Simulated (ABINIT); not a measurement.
# CdO: crystal structure

Monteponite (CdO), cubic, space group Fm3̄m (No. 225), with a = 4.637 Å. The picture shows the structure after relaxing cell and atoms with LDA in ABINIT.

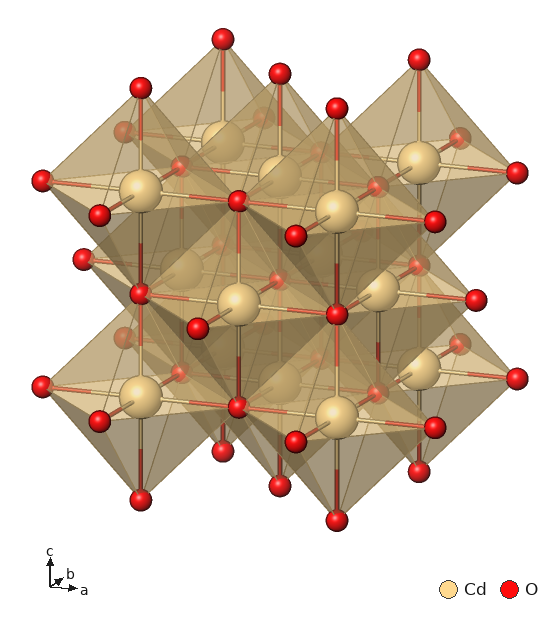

The Cd atoms sit inside the shaded polyhedra. Thin lines mark the conventional cell. Atoms beyond the cell are drawn where they complete the neighbours of those inside.

Each Cd has six O neighbours, 2.32 Å away, at the corners of a regular octahedron. The CdO₆ octahedra share edges and corners with one another. Each O is bound to six Cd. Taken together, the bonds run through the whole crystal in three dimensions.

With 4 formula units in a cell of 99.7 Å³ the density is 8.55 g/cm³.

Cost of the run (ABINIT, relax cell and atoms, LDA, CdO, 2 atoms, k-mesh 8×8×8, cutoff 1387.8 eV): 50 s of wall time on 8 MPI ranks of Arm Neoverse V1, shared host.
